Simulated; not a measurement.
# Phonon dispersion of Cu

Copper (Cu, space group Fm3̄m, No. 225); a = 3.630 Å. The phonons were computed with PBE from force constants that density-functional perturbation theory gave on 6 × 6 × 6 wavevectors (a plane-wave cutoff of 420 eV and 18 × 18 × 18 k-points), at the computed lattice constants. The density of states is smoothed a little.

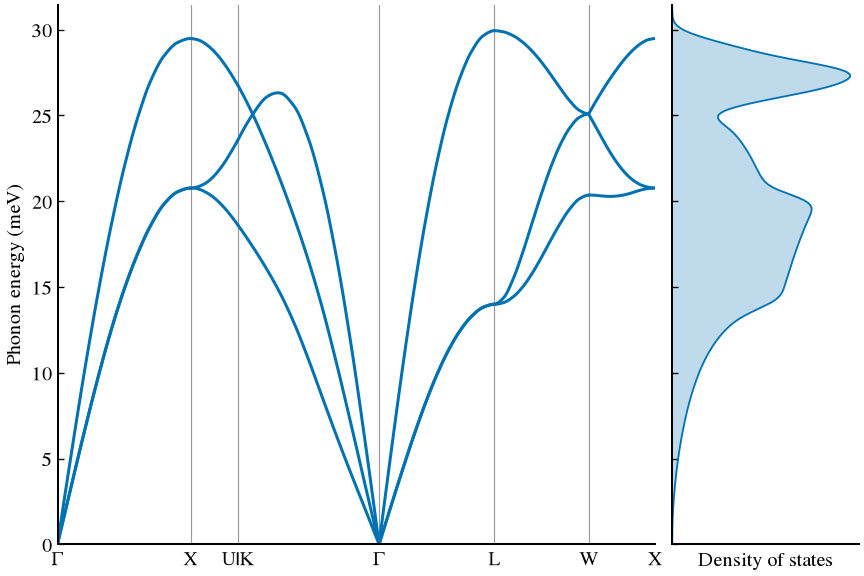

The highest frequency on these lines is 29.9 meV, at L. The density of states peaks near 27.3 meV; half of all modes lie below 19.6 meV. The slopes of the acoustic branches next to Γ give speeds of sound towards X of 2.9 km/s for the two transverse waves and 4.5 km/s for the longitudinal one. Along Γ–X, for example, the two lowest branches coincide: they are the transverse acoustic pair, which reaches 20.8 meV at X. With these modes the heat capacity at 300 K is 95 % of the Dulong–Petit value.

Measured cost: 13 min on 4 threads of Arm Neoverse V1, shared host (DFPT phonons and electron-phonon coupling, PBE, Cu, 1 atom, k-mesh 18×18×18, cutoff 420 eV, q-mesh 6×6×6, dense mesh 24×24×24).
